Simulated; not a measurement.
# The band structure of GaSb

GaSb in the cubic space group F4̄3m, with a = 6.118 Å. The bands below were computed with PBE (a plane-wave cutoff of 420 eV and 6 × 6 × 6 k-points). Dots are the computed points. Zero is the top of the valence band.

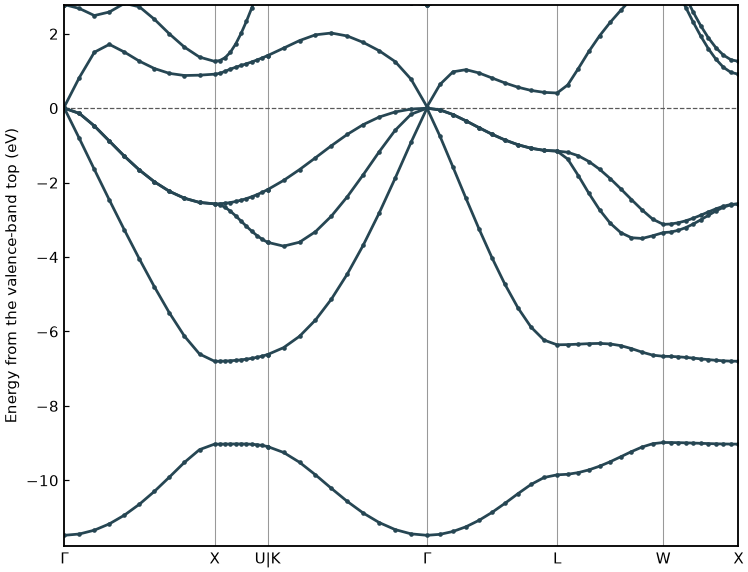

**Where on the path is the highest filled state?** At Γ.

**Where does the lowest empty state lie?** At Γ.

**Is the gap on this path direct, and how large is it?** Direct, 0.04 eV.

The run leaves out spin–orbit coupling, which for Sb splits and shifts bands noticeably.

Run time: 9 s on 1 × NVIDIA H100 80GB HBM3 (shared by up to 6 runs) with 3 threads of AMD EPYC 7R13 (Zen 3), shared host (SCF and bands, PBE, GaSb, 2 atoms, k-mesh 6×6×6, cutoff 420 eV).
